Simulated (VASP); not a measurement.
# Electron bands of P

P in the trigonal space group R3̄m, a = 3.357 Å and c = 9.132 Å. The bands below were computed with LDA in VASP (13 × 13 × 13 k-points). Zero is the Fermi level.

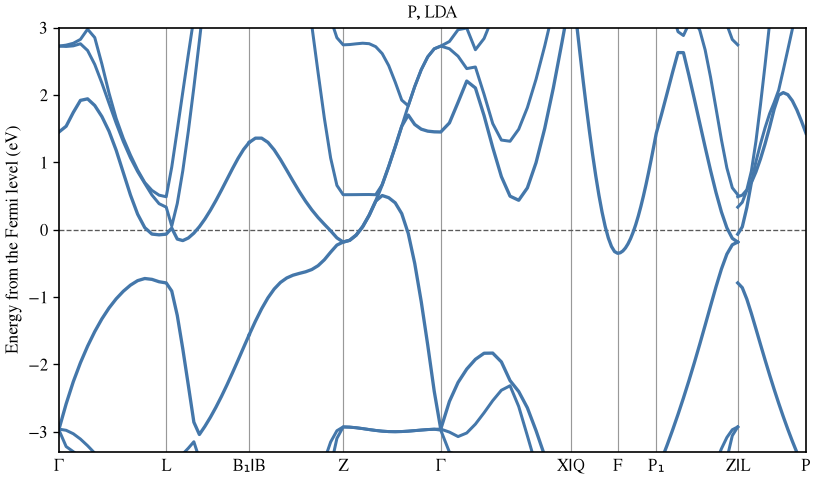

Two bands cross the Fermi level on these lines, so there is no gap. The lowest of them runs from −5.74 eV at F to 0.51 eV between Z and Γ (about 40 % of the way from Z). Another, higher up, runs from −0.35 eV at F to 3.49 eV at X. The run says nothing on whether this crystal structure is the stable one.

The underlying crystal structure is not the ambient form of P, or its cell was measured under non-ambient conditions.

The run (VASP, SCF and bands, LDA, P, 2 atoms, k-mesh 13×13×13, cutoff 400 eV) took 16 s on 2 MPI ranks of Intel Xeon Platinum 8559C (Emerald Rapids), shared host.
